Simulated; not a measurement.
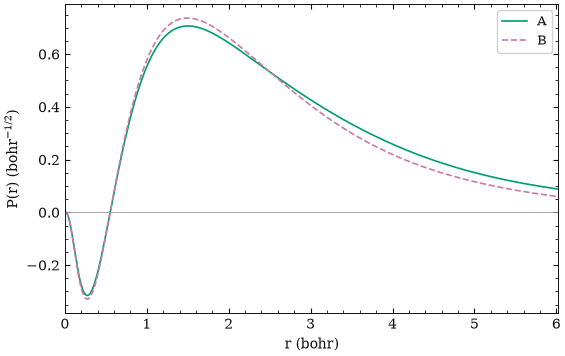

Two charge states of niobium were computed: Nb in [Kr] 4d4 5s1 (high spin); Nb⁺ in [Kr] 4d4 (high spin). Method: scalar-relativistic Kohn-Sham, OLYP, spin-polarised, spherical densities, point nucleus; computed with the in-house radial solver.

The plot shows P(r) = r R(r) of the 4d up orbital in both runs (large components where relativistic).

Question: Which curve belongs to which run?

Answer: A is Nb in [Kr] 4d4 5s1 (high spin) (⟨r⟩ = 2.15 bohr, eigenvalue −3.50 eV); B is Nb⁺ in [Kr] 4d4 (high spin) (⟨r⟩ = 2.01 bohr, eigenvalue −9.93 eV). Fewer electrons screen less, so the orbital shrinks.

Run times: of two timed runs behind this, the shorter took 0.2 s of wall time and the longer 0.21 s, on one thread of Arm Neoverse V2. The hosts were shared with other jobs, which can slow a run.
